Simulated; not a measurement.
# V_P (−1) in a 54-atom cell of BP (F-43m)

How does the lattice of BP (F-43m) respond to V_P at charge −1, and which states lie at the filling edge? The model is a cell of 54 host atoms with 1 P taken out.

Method: plane-wave PAW DFT, r2SCAN; relaxation and single points of a defect supercell at fixed charge in a uniform background.

### Step 1. The starting structure

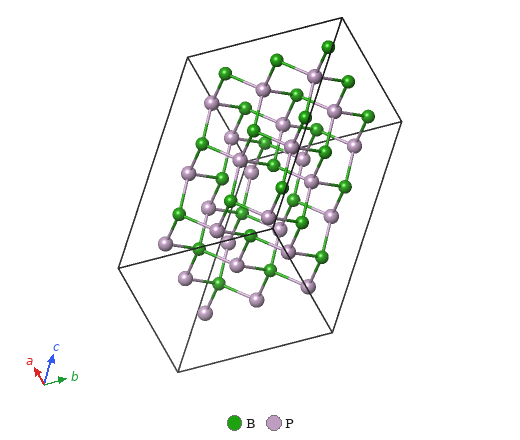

Start, viewed from a free direction; boron green, phosphorus pink.

The cell holds 53 atoms: 27 B and 26 P. Cell: a = 9.767 Å, b = 9.767 Å, c = 9.767 Å, α = 60.0°, β = 60.0°, γ = 60.0°. It derives from BP (space group F-43m). Nearest the centre at fractional (0.250, 0.583, 0.583): B34 at 1.99 Å, B16 at 1.99 Å, B28 at 1.99 Å, B32 at 1.99 Å, P15 at 3.26 Å, P11 at 3.26 Å, P27 at 3.26 Å, P21 at 3.26 Å. The cell carries charge −1.

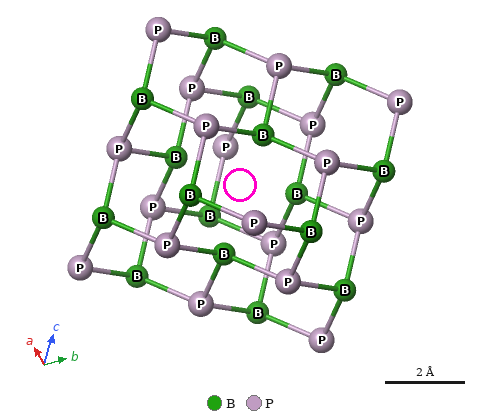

The atoms within 5 Å of the centre. A ring marks the centre wherever it is empty.

The host's dielectric constants go in as inputs: 9.31 for the electrons alone, 9.42 with the ions, computed on the host (DFPT, PBEsol, on the r2SCAN cell), and a cell off the functional's own equilibrium shifts the ionic part.

The relaxed host is scaled by +1.5 % along all axes; the dielectric constants are those of the unstrained host.

The cell's shortest repeat is 9.8 Å.

The total moment is held at 2 μB.

### Step 2. Geometry, r2SCAN

Random displacements of about 0.05 Å break the site symmetry at the start, so that the relaxation can reach a distorted minimum if there is one. Forces are taken on a 2×2×2 shifted mesh. The cell holds 1 electron more than the neutral one, with a uniform background that keeps it neutral on the whole. The moment is locked at 2 μB to get this spin state; other moments, where tried, are runs of their own.

Contents of qm1_M2.relax/input.yaml:

```yaml
crystal:
  lattice:
    - [0.0, 6.90662457, 6.90662457]
    - [6.90662457, 0.0, 6.90662457]
    - [6.90662457, 6.90662457, 0.0]
  atoms:
    - { symbol: B, position: [0.0, 0.0, 0.0] }
    - { symbol: P, position: [0.25, 0.25, 0.25] }
    - { symbol: B, position: [0.0, 0.0, 0.33333333] }
    - { symbol: P, position: [0.25, 0.25, 0.58333333] }
    - { symbol: B, position: [0.0, 0.0, 0.66666667] }
    - { symbol: P, position: [0.25, 0.25, 0.91666667] }
    - { symbol: B, position: [0.0, 0.33333333, 0.0] }
    - { symbol: P, position: [0.25, 0.58333333, 0.25] }
    - { symbol: B, position: [0.0, 0.33333333, 0.33333333] }
    - { symbol: B, position: [0.0, 0.33333333, 0.66666667] }
    - { symbol: P, position: [0.25, 0.58333333, 0.91666667] }
    - { symbol: B, position: [0.0, 0.66666667, 0.0] }
    - { symbol: P, position: [0.25, 0.91666667, 0.25] }
    - { symbol: B, position: [0.0, 0.66666667, 0.33333333] }
    - { symbol: P, position: [0.25, 0.91666667, 0.58333333] }
    - { symbol: B, position: [0.0, 0.66666667, 0.66666667] }
    - { symbol: P, position: [0.25, 0.91666667, 0.91666667] }
    - { symbol: B, position: [0.33333333, 0.0, 0.0] }
    - { symbol: P, position: [0.58333333, 0.25, 0.25] }
    - { symbol: B, position: [0.33333333, 0.0, 0.33333333] }
    - { symbol: P, position: [0.58333333, 0.25, 0.58333333] }
    - { symbol: B, position: [0.33333333, 0.0, 0.66666667] }
    - { symbol: P, position: [0.58333333, 0.25, 0.91666667] }
    - { symbol: B, position: [0.33333333, 0.33333333, 0.0] }
    - { symbol: P, position: [0.58333333, 0.58333333, 0.25] }
    - { symbol: B, position: [0.33333333, 0.33333333, 0.33333333] }
    - { symbol: P, position: [0.58333333, 0.58333333, 0.58333333] }
    - { symbol: B, position: [0.33333333, 0.33333333, 0.66666667] }
    - { symbol: P, position: [0.58333333, 0.58333333, 0.91666667] }
    - { symbol: B, position: [0.33333333, 0.66666667, 0.0] }
    - { symbol: P, position: [0.58333333, 0.91666667, 0.25] }
    - { symbol: B, position: [0.33333333, 0.66666667, 0.33333333] }
    - { symbol: P, position: [0.58333333, 0.91666667, 0.58333333] }
    - { symbol: B, position: [0.33333333, 0.66666667, 0.66666667] }
    - { symbol: P, position: [0.58333333, 0.91666667, 0.91666667] }
    - { symbol: B, position: [0.66666667, 0.0, 0.0] }
    - { symbol: P, position: [0.91666667, 0.25, 0.25] }
    - { symbol: B, position: [0.66666667, 0.0, 0.33333333] }
    - { symbol: P, position: [0.91666667, 0.25, 0.58333333] }
    - { symbol: B, position: [0.66666667, 0.0, 0.66666667] }
    - { symbol: P, position: [0.91666667, 0.25, 0.91666667] }
    - { symbol: B, position: [0.66666667, 0.33333333, 0.0] }
    - { symbol: P, position: [0.91666667, 0.58333333, 0.25] }
    - { symbol: B, position: [0.66666667, 0.33333333, 0.33333333] }
    - { symbol: P, position: [0.91666667, 0.58333333, 0.58333333] }
    - { symbol: B, position: [0.66666667, 0.33333333, 0.66666667] }
    - { symbol: P, position: [0.91666667, 0.58333333, 0.91666667] }
    - { symbol: B, position: [0.66666667, 0.66666667, 0.0] }
    - { symbol: P, position: [0.91666667, 0.91666667, 0.25] }
    - { symbol: B, position: [0.66666667, 0.66666667, 0.33333333] }
    - { symbol: P, position: [0.91666667, 0.91666667, 0.58333333] }
    - { symbol: B, position: [0.66666667, 0.66666667, 0.66666667] }
    - { symbol: P, position: [0.91666667, 0.91666667, 0.91666667] }
  host:
    repeats: [3, 3, 3]
    atoms:
      - { symbol: B, position: [0.0, 0.0, 0.0] }
      - { symbol: P, position: [0.75, 0.75, 0.75] }
total_charge: -1
basis:
  ecutwfc: 500
  xc_grid: 2
hamiltonian:
  xc: r2scan
  pseudopotentials: { kind: paw, paw: { folder: soft_1 } }
kpoints:
  mp_grid: { grid: [2, 2, 2], shift: [0.5, 0.5, 0.5] }
magnetization:
  spin_polarized: true
  initial_magnetization: 2
  spin_locking: { lock_magnetization: hard }
scf:
  occupations: { method: fixed }
  max_iter: 60
output:
  forces: true
  charged_corrections:
    epsilon: 9.31
    static_epsilon: 9.42
    defect_position: [0.25, 0.583333, 0.583333]
relax:
  f_tol: 0.02
  max_steps: 80
  random_displacement: { amplitude: 0.05, seed: 4838 }
checkpoint:
  write: "../qm1_M2.relax.run"
  compress: false
  write_wavefunctions: true
  write_every: 100000
```

The run is started by

```console
$ dft run input.yaml --threads 4 --pin off --max-ram 7536MiB --backend cpu --events-out ev --progress --plain --runs-dir out
```

Numbers of over 12 decimals in the logs are rounded to 6 here.

The program printed:

```text
[... repeated set-up lines and file paths are left out, and long positions are rounded to six places ...]
Warning: This run holds its total moment fixed (magnetization.spin_locking.lock_magnetization: hard) and mixes its density by anderson or broyden (scf.mixing.algorithm, typed or taken by auto). [...]
Engine: dft, x86_64-unknown-linux-gnu
Pseudopotentials: kind: paw
Pseudopotential: B, paw, valence charge 3, recommended cutoff 500 eV (meta_gga), soft_1/B.paw
Pseudopotential: P, paw, valence charge 5, recommended cutoff 500 eV (meta_gga), soft_1/P.paw
Functional definition: r2SCAN
  parameter k0 = 0.174
  parameter k1 = 0.065
  parameter a1 = 4.9479
  exchange = r2scan_x(k0 = k0, k1 = k1, a1 = a1)
  correlation = r2scan_c
Crystal: 53 atoms, lattice volume = 658.912 Å³
Basis set: ecut = 500 eV, 16625 PW (Γ), exchange–correlation on 144×144×144 points (8 copies of the dense FFT grid, shifted against one another)
Bands: 160, of which v1, the nominal top of the filled ones, is band 106 counted from 1 (105 counted from 0)
Symmetry: 1 space group operations
k-points: 4 of 8 (time reversal used)
Non-local potential: B, projectors of the file, l = 0: 2, l = 1: 2, l = 2: 1
Non-local potential: P, projectors of the file, l = 0: 2, l = 1: 2, l = 2: 1
PAW form: soft (Blöchl's): semilocal exchange-correlation on the pseudo side does not see the compensation charge
PAW frozen core: B, regenerated for the run's functional (the file was generated under x = pbe(κ = 0.804, μ = 0.219515), c = pbe(β = 0.066725))
PAW frozen core: P, regenerated for the run's functional (the file was generated under x = pbe(κ = 0.804, μ = 0.219515), c = pbe(β = 0.066725))
PAW one-centre angular grid: B, 302 points (default); XC on 223 of its mesh's 2233 points in the sphere
PAW one-centre angular grid: P, 302 points (default); XC on 160 Gauss nodes
Initial density: superposition of atomic densities (chi_scale 0.1, normalization cell)
Starting moments: Σ|m| = 2 μB on 53 of 53 sites
Initial wavefunctions: pseudopotential atomic-orbital guess
Functional: x = r2scan, c = r2scan; τ floored in thin density (d = 2e-4 eV/Å³)
SCF iter   1: F=—  HF=-23980.739868 eV  |F-HF|=—  |Δ(HF+E_count)|=         —  Δρ=3.89e-2 (↑3.89e-2 ↓3.86e-2)  dr2=4.11e1  dr2_τ=1.20e0  dr2_m=1.59e-1  M=2.000 μB ∫|m|=2.007 μB  β_m=1.20  ethr=3.10e-3  ⟨swp⟩=5.4  Hψ=4855  notcnv=0  defer=400
preconditioner: auto → Resta (q_TF=auto, 2.258 Å⁻¹)  ε∞=4.5  [insulator: Δε(μ)=0.006 eV  Ē_g=11.254 eV  n_scr=136 (ndim 8)  ℏωp=21.1 eV  f_vac=0.000  ε∞_Penn≈4.5]
spin=Collinear: Resta preconditioning applied to the charge; magnetization (m = ρ↑ − ρ↓) channel mixes plain (no charge-response kernel on spin).
SCF iter   2: F=—  HF=-23976.139831 eV  |F-HF|=—  |Δ(HF+E_count)|=    4.60e0  Δρ=2.68e-2 (↑2.68e-2 ↓2.67e-2)  dr2=1.87e1  dr2_τ=3.92e-2  dr2_m=9.55e-3  M=2.000 μB ∫|m|=2.184 μB  β_m=1.20  ethr=3.10e-3  ⟨swp⟩=2.5  Hψ=2022  notcnv=0  defer=412  κ⁻¹=1.0e0(r=1)
SCF iter   3: F=—  HF=-23973.646478 eV  |F-HF|=—  |Δ(HF+E_count)|=    2.49e0  Δρ=9.88e-3 (↑9.88e-3 ↓9.83e-3)  dr2=2.27e0  dr2_τ=9.07e-3  dr2_m=1.02e-2  M=2.000 μB ∫|m|=2.295 μB  β_m=1.20  ethr=3.10e-3  ⟨swp⟩=2.4  Hψ=2475  notcnv=0  defer=409  κ⁻¹=6.7e-2(r=2)
SCF iter   4: F=—  HF=-23973.649561 eV  |F-HF|=—  |Δ(HF+E_count)|=   3.08e-3  Δρ=4.77e-3 (↑4.77e-3 ↓4.74e-3)  dr2=6.16e-1  dr2_τ=1.75e-3  dr2_m=8.54e-4  M=2.000 μB ∫|m|=2.249 μB  β_m=1.20  ethr=1.07e-3  ⟨swp⟩=3.0  Hψ=1592  notcnv=0  defer=414  κ⁻¹=8.7e-3(r=3)
SCF iter   5: F=—  HF=-23973.619615 eV  |F-HF|=—  |Δ(HF+E_count)|=   2.99e-2  Δρ=1.14e-3 (↑1.11e-3 ↓1.14e-3)  dr2=2.20e-2  dr2_τ=3.98e-4  dr2_m=2.59e-3  M=2.000 μB ∫|m|=2.243 μB  β_m=1.20  ethr=2.91e-4  ⟨swp⟩=3.0  Hψ=1854  notcnv=0  defer=415  κ⁻¹=8.9e-4(r=4)
SCF iter   6: F=—  HF=-23973.640362 eV  |F-HF|=—  |Δ(HF+E_count)|=   2.07e-2  Δρ=8.44e-4 (↑8.44e-4 ↓6.98e-4)  dr2=9.26e-3  dr2_τ=1.92e-4  dr2_m=6.15e-4  M=2.000 μB ∫|m|=2.266 μB  β_m=1.20  ethr=1.04e-5  ⟨swp⟩=3.8  Hψ=1900  notcnv=0  defer=416  κ⁻¹=1.6e-4(r=5)
SCF iter   7: F=—  HF=-23973.648833 eV  |F-HF|=—  |Δ(HF+E_count)|=   8.47e-3  Δρ=8.06e-4 (↑8.06e-4 ↓4.49e-4)  dr2=7.22e-3  dr2_τ=1.03e-4  dr2_m=9.52e-4  M=2.000 μB ∫|m|=2.279 μB  β_m=1.20  ethr=4.37e-6  ⟨swp⟩=3.8  Hψ=1736  notcnv=0  defer=416  κ⁻¹=6.3e-5(r=6)
SCF iter   8: F=—  HF=-23973.653848 eV  |F-HF|=—  |Δ(HF+E_count)|=   5.02e-3  Δρ=8.63e-4 (↑8.63e-4 ↓3.96e-4)  dr2=8.38e-3  dr2_τ=9.50e-5  dr2_m=1.16e-3  M=2.000 μB ∫|m|=2.294 μB  β_m=1.20  ethr=3.41e-6  ⟨swp⟩=3.0  Hψ=1854  notcnv=0  defer=416  κ⁻¹=5.8e-6(r=7)
SCF iter   9: F=—  HF=-23973.647398 eV  |F-HF|=—  |Δ(HF+E_count)|=   6.45e-3  Δρ=8.02e-4 (↑8.02e-4 ↓3.59e-4)  dr2=7.71e-3  dr2_τ=8.39e-5  dr2_m=9.79e-4  M=2.000 μB ∫|m|=2.273 μB  β_m=1.20  ethr=3.41e-6  ⟨swp⟩=3.6  Hψ=1717  notcnv=0  defer=416  κ⁻¹=2.7e-6(r=8)
SCF iter  10: F=—  HF=-23973.636915 eV  |F-HF|=—  |Δ(HF+E_count)|=   1.05e-2  Δρ=6.56e-4 (↑6.56e-4 ↓3.71e-4)  dr2=7.10e-3  dr2_τ=6.80e-5  dr2_m=4.78e-4  M=2.000 μB ∫|m|=2.257 μB  β_m=1.20  ethr=3.41e-6  ⟨swp⟩=5.0  Hψ=2131  notcnv=0  defer=416  κ⁻¹=2.0e-6(r=8)
[...]
relax step   5: F+E_penalty+E_count = -23975.47725077 eV  Δ(F+E_penalty+E_count) = -3.135e-3 eV  max|allowed force component| = 1.197e-2 eV/Å  Δτ_max = 0.0130 Å  (8 SCF iters, accepted)
NSCF: frozen V_eff on 4 k-points
the band table was solved once a step of the walk had ended and its energy, with any forces and stress, was formed, with the checks that follow a solve (7935 applications of the Hamiltonian). They found nothing against the state; [...]
iter 1 solved again at ethr=3.00e-11 eV; its pass at ethr=3.10e-3 eV (dr2=6.35e-8 eV) is discarded
SCF iter   1: F=—  HF=-23975.477251 eV  |F-HF|=—  |Δ(HF+E_count)|=         —  Δρ=1.75e-6 (↑1.75e-6 ↓1.55e-6)  dr2=6.35e-8  dr2_τ=3.07e-10  dr2_m=1.24e-9  M=2.000 μB ∫|m|=3.301 μB  β_m=1.20  ethr=3.00e-11  ⟨swp⟩=1.0  Hψ=3552  notcnv=0
SCF iter   2: F=-23975.477251 eV  HF=-23975.477251 eV  |F-HF|=1.74e-8  |Δ(HF+E_count)|=   1.80e-8  Δρ=1.26e-6 (↑1.26e-6 ↓1.20e-6)  dr2=3.61e-8  dr2_τ=1.34e-10  dr2_m=1.65e-10  M=2.000 μB ∫|m|=3.301 μB  ethr=3.00e-11  ⟨swp⟩=4.0  Hψ=2769  notcnv=0
SCF 6 converged in 2 iterations: F = -23975.477251 eV  dr2 = 3.61e-8
NSCF: frozen V_eff on 4 k-points
the band table was solved once a step of the walk had ended and its energy, with any forces and stress, was formed, with the checks that follow a solve (4943 applications of the Hamiltonian). They found nothing against the state; [...]
SCF converged after 2 iterations
Stability not checked: this state was not tested for a lower state beside it, because the mixer in use, unlike msr1, does not test its closes by its own steps (another_mixer; see scf.mixing.algorithm and scf.lower_state_search)
Magnetization: 2.0000 μB (107.0000 up, 105.0000 down)
Absolute magnetization: 3.3110 μB (∫|ρ↑−ρ↓|, with the PAW one-centre terms)
Spin contamination: 0.3903 ħ² per cell (⟨S²⟩ above its minimum at these occupations)
Per-site moments (μB) at R_I (Å): [(0.00477288, 0.822584), (-0.000786882, 0.823048), (0.010885, 0.822190), [... 50 left out ...]
Free energy (F): -23975.477251 eV
Harris-Foulkes:  -23975.477251 eV  (|F-HF|=1.74e-8)
Internal energy: -23975.477251 eV  (E = F + TS)
E sigma→0 (E₀):  -23975.477251 eV
Fermi energy:    9.510727 (↑ 9.510727, ↓ 8.351650) eV
--- Per-component energies (eV) ---
  E_band       = 348.310691
  E_kinetic    = 3142.090141
  E_local      = -1940.595887  (includes V_loc(G=0)·N_el)
  E_nonlocal   = 1017.126169
  E_hartree    = 562.305732
  E_xc         = -2658.825637
  E_vxc        = -2858.384996  (∫ρ·V_xc dr)
  E_paw        = -16863.773284  (= ΣΔE_a)
  E_vpaw       = -266.524577  (= ΣTr[D̂ρ^β])
  E_aug_tail   = 0.000003  (compensation charges beyond the density's cutoff)
  E_vtau       = 129.988631  (kinetic-family band-sum trace: ∫τ·v_τ [+ j·A + Jᵃ·Aᵃ] dr)
  E_ewald      = -7230.944650
  E_core_change = -2.859838  (= ΣΔE_core)
  E_smearing   = -0.000000  (= −TS)
  E_closure    = 0.000000  (closes the sum)
  E_deformation_potential = -15.167593  (in the stress; not in F)
  Σ components = -23975.477251   (vs F -23975.477251, Δ=0.00e0)
--- Forces (eV/Å), atoms counted from 1 ---
  atom   1  B      0.00087231     0.00035069     0.00049775
  atom   2  P     -0.00184585    -0.00076336     0.00255304
  [... 1 atom left out ...]
  atom   4  P      0.00091511     0.00351617     0.00106034
  [... 3 atoms left out ...]
  atom   8  P      0.00127851     0.00327997     0.00220070
  [... 4 atoms left out ...]
  atom  13  P      0.00149830     0.00006933    -0.00025757
  [... 1 atom left out ...]
  atom  15  P     -0.00018308    -0.00234706    -0.00070148
  atom  16  B      0.00874129    -0.00808025     0.00141070
  [... 4 atoms left out ...]
  atom  21  P      0.00115378    -0.00375136    -0.00285055
  [... 3 atoms left out ...]
  atom  25  P     -0.00157994    -0.00079948    -0.00002118
  [... 2 atoms left out ...]
  atom  28  B     -0.00935964     0.01030093    -0.01204572
  [... 3 atoms left out ...]
  atom  32  B      0.00421842     0.00930734    -0.00154050
  [... 1 atom left out ...]
  atom  34  B      0.00467995    -0.00856705    -0.00171026
  [... 19 atoms left out ...]
  max |Σ_I F_I| component: 4.90e-3 eV/Å
--- Charged-cell corrections in eV (Makov–Payne, q = -1.000 e, ε = 9.420) ---
  F (periodic)     = -23975.477251  (uncorrected; the corrections below are reported, never added to it)
  E_corr1          = +0.253689  (monopole, q²α_M/2εL)
  F Makov-Payne    = -23975.223562  (F + E_corr1; no measured alignment; for a localised charge, not one spread in a band: unchecked)
  no potential alignment in this run, which stands beside a crystal: run the host's input off dft write-host-input, and read the two finished runs by dft place-levels (neither reads a slab, a wire or a sheet, whose cell leaves a vacuum)
--- Band table (eV; the first three rows and the last of 8) ---
  k-point 0 ↑: bands = ["-7.4774", "-6.4970", "-5.9091", "-5.8968", [... 152 left out ...] "14.7182", "14.7353", "14.9526", "15.0520"]
  k-point 1 ↑: bands = ["-7.1581", "-6.8150", "-6.4883", "-6.2005", [... 152 left out ...] "14.4755", "14.5665", "14.6616", "14.7287"]
  [... further k-points left out ...]
--- Relaxed structure (5 steps of the walk, 4 accepted, 0 SCFs on fresh bases) ---
  F+E_penalty+E_count = -23975.47725077 eV   max|allowed force component| = 1.197e-2 eV/Å
  atoms:
    - { symbol: B, position: [1.0085855203105498e-5, 0.000628, 0.000188] }
    - { symbol: P, position: [0.250283, 0.250143, 0.250239] }
    [... 1 atom left out ...]
    - { symbol: P, position: [0.249705, 0.253826, 0.583204] }
    [... 3 atoms left out ...]
    - { symbol: P, position: [0.250806, 0.584592, 0.250636] }
    [... 4 atoms left out ...]
    - { symbol: P, position: [0.250715, 0.914519, 0.251527] }
    [... 1 atom left out ...]
    - { symbol: P, position: [0.250706, 0.914167, 0.584087] }
    - { symbol: B, position: [-0.023300, 0.673642, 0.675381] }
    [... 4 atoms left out ...]
    - { symbol: P, position: [0.580686, 0.253720, 0.583263] }
    [... 3 atoms left out ...]
    - { symbol: P, position: [0.581477, 0.584578, 0.250630] }
    [... 2 atoms left out ...]
    - { symbol: B, position: [0.338575, 0.318318, 0.672025] }
    [... 3 atoms left out ...]
    - { symbol: B, position: [0.341974, 0.674085, 0.309563] }
    [... 1 atom left out ...]
    - { symbol: B, position: [0.342078, 0.673837, 0.675361] }
    [... 19 atoms left out ...]
```

The job ended after 3.8 min (4 threads of Intel Xeon Platinum 8375C at 2.90GHz (Ice Lake), shared host; peak memory 3.6 GiB).

Step by step:

| step | energy less that of the first step (eV) | largest force component (eV/Å) |
| --- | --- | --- |
| 1 | 0.0000 | 1.6355 |
| 2 | -1.3668 | 0.8272 |
| 3 | -1.7698 | 0.0899 |
| 4 | -1.7694 | 0.1392 |
| 5 | -1.7729 | 0.0120 |

Relaxation step 4 was tried and not accepted.

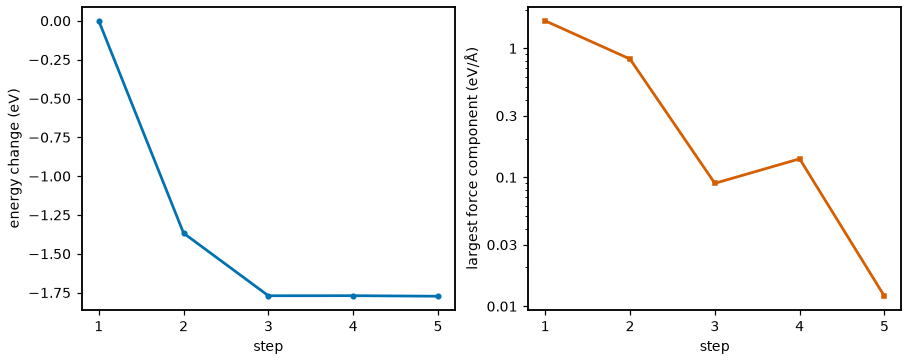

Energy and largest force along the relaxation.

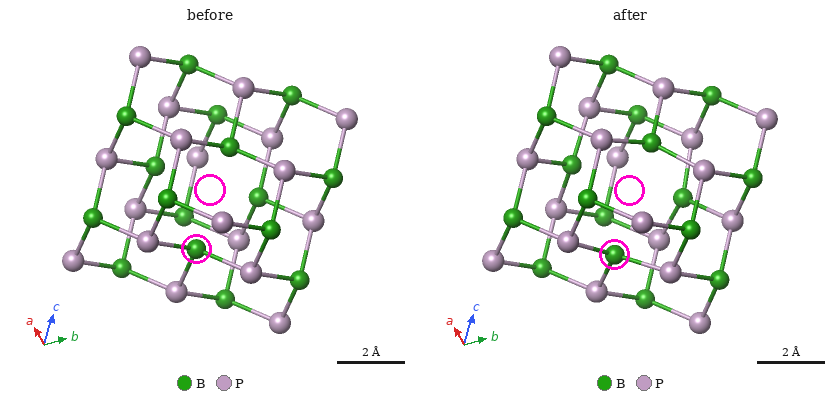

Before and after: the atoms that start within 5 Å of the centre. B32, which moves most, is ringed if it is among them. A ring with no atom in it marks the empty centre.

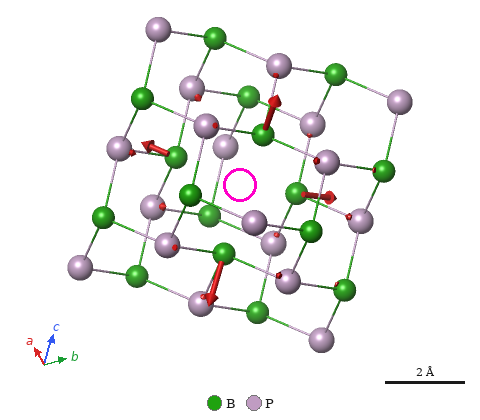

Displacements in the relaxation from the typed sites near the centre, exaggerated, the mean shift taken out; the longest in the cell stands for 0.19 Å. A ring marks the centre wherever it is empty.

The atoms that moved most (Å, from the sites as typed, ahead of the random displacement, the mean shift of all atoms taken out):

| atom | dx | dy | dz | length |
| --- | --- | --- | --- | --- |
| B32 | -0.119 | -0.106 | 0.106 | 0.191 |
| B34 | 0.104 | 0.119 | 0.105 | 0.190 |
| B16 | 0.103 | -0.102 | -0.118 | 0.186 |
| B28 | -0.072 | 0.072 | -0.073 | 0.125 |
| P6 | 0.003 | -0.020 | 0.020 | 0.028 |
| P4 | 0.020 | -0.004 | 0.019 | 0.028 |
| P21 | 0.019 | -0.020 | 0.002 | 0.028 |
| P15 | -0.018 | 0.009 | -0.017 | 0.027 |

The largest force component ends at 0.0120 eV/Å, within the tolerance of 0.02 eV/Å. The energy fell by 1.77 eV, counted from the randomly displaced start.

The atoms nearest to the centre after the run:

| atom | distance (Å) |
| --- | --- |
| B28 | 2.114 |
| B16 | 2.180 |
| B32 | 2.183 |
| B34 | 2.190 |
| P4 | 3.221 |
| P6 | 3.225 |
| P21 | 3.225 |
| P51 | 3.236 |
| P13 | 3.238 |
| P15 | 3.239 |
| P8 | 3.240 |
| P45 | 3.240 |
| P25 | 3.244 |
| P47 | 3.245 |
| P11 | 3.249 |
| P27 | 3.249 |

(Part 1 of 2 ends here.)

[Logs are printed without paths, hosts, clocks, repeated set-up lines and the standing remarks that a program may print on its own settings, such as how far it seeks lower states.]

[Hosts, paths, dates, database ids (printed as entryN), source tags and the programs' standing remarks are cut or masked in the printed files.]

[A defect's name tells the site on which it was built; relaxed atoms can leave that site.]

[For some hosts the program warned that the k-mesh of the response run may be too coarse for force constants and the static dielectric constant; such warnings are not shown here.]
